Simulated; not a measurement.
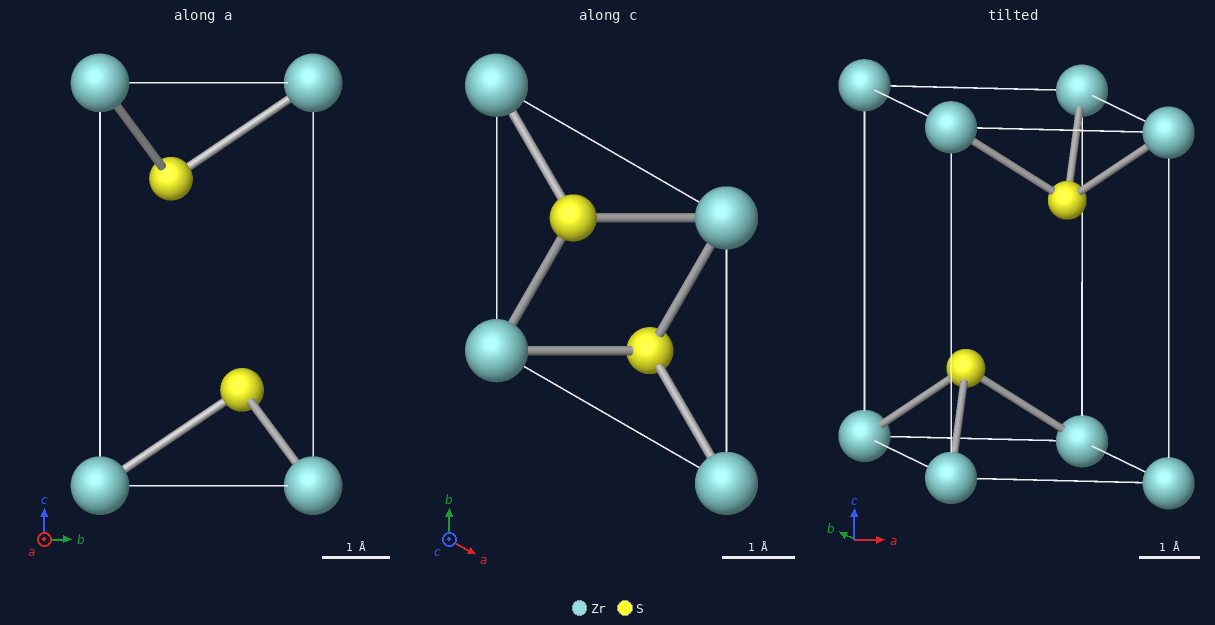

The crystal in a ball-and-stick representation, seen along the a axis, along the c axis and slightly off an axis. The conventional unit cell is drawn as a box.

What structure is drawn here?

- This is ZrS2.
- Space group: P-3m1 (No. 164). Lattice: primitive hexagonal.
- The structure is of the kind named cadmium iodide (CdI₂, 1T) type.
- It has 3 atoms to the cell (1 Zr, 2 S).
- Zr is coordinated by six S in an octahedral arrangement at about 2.6 Å. S is linked to three Zr in a trigonal pyramidal arrangement at about 2.6 Å. Not all metal-metal contacts are counted.
- The bonds build ZrS2 layers parallel to (001).

Provenance: a structure listed in the Materials Project. Earlier steps of the study may have refined or changed the cell and positions. The program was used for an electronic-structure calculation on it.

Run time: the PBE single point behind this (3 atoms in its input) took 2.7 s of wall time on one thread of Arm Neoverse V2, with a peak memory of 0.39 GiB. The host was shared, and the program was a development build.
